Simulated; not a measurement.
**Geometry relaxation of HBr**

- system: HBr
- method: RKS PBE0-D4/def2-TZVP

Figures and captions count atoms from 1; the log counts them from 0 in places.

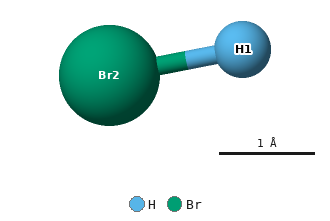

*The structure as given in the input (ball-and-stick view, seen at an oblique angle; atoms are numbered from 1 in the order of the input).*

Bond lengths as drawn: Br–H 1.43 Å.

### Input
```yaml
crystal:
  periodic: [false, false, false]
  atoms:
    - {symbol: H, position_ang: [2.021329, 1.132304, 0.522357]}
    - {symbol: Br, position_ang: [3.157289, 0.502364, 1.122843]}
basis:
  gaussian: {orbitals: def2-TZVP}
hamiltonian: {xc: pbe0, dispersion: d4}
relax: {f_tol: 0.005, max_steps: 200}
```

Machine: 8 threads of Oxide Virtual Turin-like, 27 GiB of memory available, shared host.

Launch command:
```bash
dft run in.yaml --threads 8 --pin off --events-out ev --progress --plain --max-ram 19148MiB
```

### The program's output
```
Functional definition: PBE0
  name "PBE0"
  cite "Adamo & Barone, J. Chem. Phys. 110, 6158 (1999) doi:10.1063/1.478522"
  cite "Perdew, Burke & Ernzerhof, Phys. Rev. Lett. 77, 3865 (1996) doi:10.1103/PhysRevLett.77.3865"
  parent pbe
  parameter a = 0.25
  parameter kappa = 0.804
  parameter beta = 0.06672455060314922
  exchange = (1 - a)*pbe_x(kappa = kappa, mu = beta*pi^2/3) + a*exact_x
  correlation = pbe_c(beta = beta)
457 factors; their error is unknown
mean field evaluation 1: about -70054.0279 eV, gradient 6.5e0 eV
mean field evaluation 2: about -70054.0924 eV, gradient 3.6e0 eV
mean field evaluation 4: about -70054.1300 eV, gradient 6.9e-2 eV
mean field evaluation 8: about -70054.5714 eV, gradient 5.0e-3 eV
mean field -70054.57137586 eV, -2574.4580133690 hartree, gradient 2.2e-5 eV, S^2 0.000000; 0 other end points of the search recorded, 0 dependent functions left out
the calculation of the forces begins
reference -70054.57139315 eV, -2574.4580140043 hartree; 18, 18 occupied and 36, 36 virtual orbitals, 457 factors
relax step   1: F+E_penalty+E_count = -70054.57689865 eV  Δ(F+E_penalty+E_count) = +0.000e0 eV  max|allowed force component| = 2.109e-1 eV/Å  Δτ_max = 0.0000 Å  (23 SCF iters, accepted)
these checks for a lower state are left out or cut short: starts, cluster_reference, orbital_swaps, neighbouring_geometries, increment
457 factors; their error is unknown
mean field evaluation 16: about -70054.1322 eV, gradient 3.5e-4 eV
mean field -70054.57274071 eV, -2574.4580635261 hartree, gradient 9.2e-6 eV, S^2 0.000000; 0 other end points of the search recorded, 0 dependent functions left out
the calculation of the forces begins
reference -70054.57275798 eV, -2574.4580641610 hartree; 18, 18 occupied and 36, 36 virtual orbitals, 457 factors
relax step   2: F+E_penalty+E_count = -70054.57826062 eV  Δ(F+E_penalty+E_count) = -1.362e-3 eV  max|allowed force component| = 3.652e-2 eV/Å  Δτ_max = 0.0043 Å  (28 SCF iters, accepted)
these checks for a lower state are left out or cut short: starts, cluster_reference, orbital_swaps, neighbouring_geometries, increment
457 factors; their error is unknown
mean field -70054.57278216 eV, -2574.4580650495 hartree, gradient 9.1e-6 eV, S^2 0.000000; 0 other end points of the search recorded, 0 dependent functions left out
the calculation of the forces begins
reference -70054.57279944 eV, -2574.4580656844 hartree; 18, 18 occupied and 36, 36 virtual orbitals, 457 factors
relax step   3: F+E_penalty+E_count = -70054.57830148 eV  Δ(F+E_penalty+E_count) = -4.086e-5 eV  max|allowed force component| = 3.261e-4 eV/Å  Δτ_max = 0.0009 Å  (29 SCF iters, accepted)
457 factors; their error is unknown
mean field evaluation 32: about -70054.1322 eV, gradient 1.2e-4 eV
```

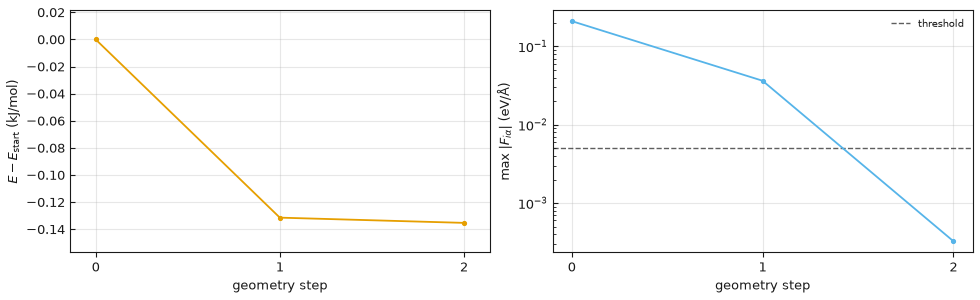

*Progress of the relaxation, step by step (the first geometry is step 0 here and step 1 in the log).*

After 2 geometry steps the energy has fallen by 0.14 kJ/mol. The largest force component goes from 0.21 to 0.00033 eV/Å. The largest moves after the best rigid fit, 0.005 Å, are those of H1 and Br2. By element the largest moves are Br 0.005 Å, H 0.005 Å. Among the contacts that change: H1–Br2 1.431 → 1.421 Å. (Atoms are counted from 1 in the order of the input.)

```
mean field -70054.57278216 eV, -2574.4580650495 hartree, gradient 9.1e-6 eV, S^2 0.000000; 1 other end points of the search recorded, 0 dependent functions left out
the calculation of the forces begins
reference -70054.57279944 eV, -2574.4580656844 hartree; 18, 18 occupied and 36, 36 virtual orbitals, 457 factors
Total energy: -70054.57831875 eV, -2574.4582685155 hartree
Atom 0 at     2.025491     1.129996     0.524557 Å, force    -0.000326     0.000181    -0.000172 eV/Å
Atom 1 at     3.153127     0.504672     1.120643 Å, force     0.000326    -0.000181     0.000172 eV/Å
Dipole moment:    -0.157443     0.087309    -0.083227 e Å
```

### Trajectory as extended XYZ (Å, eV, eV/Å), 3 frames, from step=1 to step=3
```
2
Properties=species:S:1:pos:R:3:forces:R:3 step=1 energy=-70054.57690
H     2.0213    1.1323    0.5224    0.2109  -0.1169   0.1115
Br    3.1573    0.5024    1.1228   -0.2109   0.1169  -0.1115
2
Properties=species:S:1:pos:R:3:forces:R:3 step=2 energy=-70054.57826
H     2.0248    1.1304    0.5242    0.0365  -0.0202   0.0193
Br    3.1538    0.5043    1.1210   -0.0365   0.0202  -0.0193
2
Properties=species:S:1:pos:R:3:forces:R:3 step=3 energy=-70054.57830
H     2.0255    1.1300    0.5246   -0.0003   0.0002  -0.0002
Br    3.1531    0.5047    1.1206    0.0003  -0.0002   0.0002
```

### Results in brief

```json
{"quantity": "outcome", "value": "converged"}
{"quantity": "total energy", "value": "−70054.5783 eV"}
{"quantity": "mean-field energy", "value": "−70054.5728 eV"}
{"quantity": "dispersion energy", "value": "−0.0055 eV"}
{"quantity": "SCF solution under orbital rotations", "value": "stable"}
{"quantity": "largest force (length of the vector) at the end", "value": "under 0.001 eV/Å"}
{"quantity": "dipole moment", "value": "0.95 D"}
{"quantity": "wall time", "value": "1.1 s (CPU time 3.6 s)"}
{"quantity": "peak memory", "value": "0.47 GiB"}
```
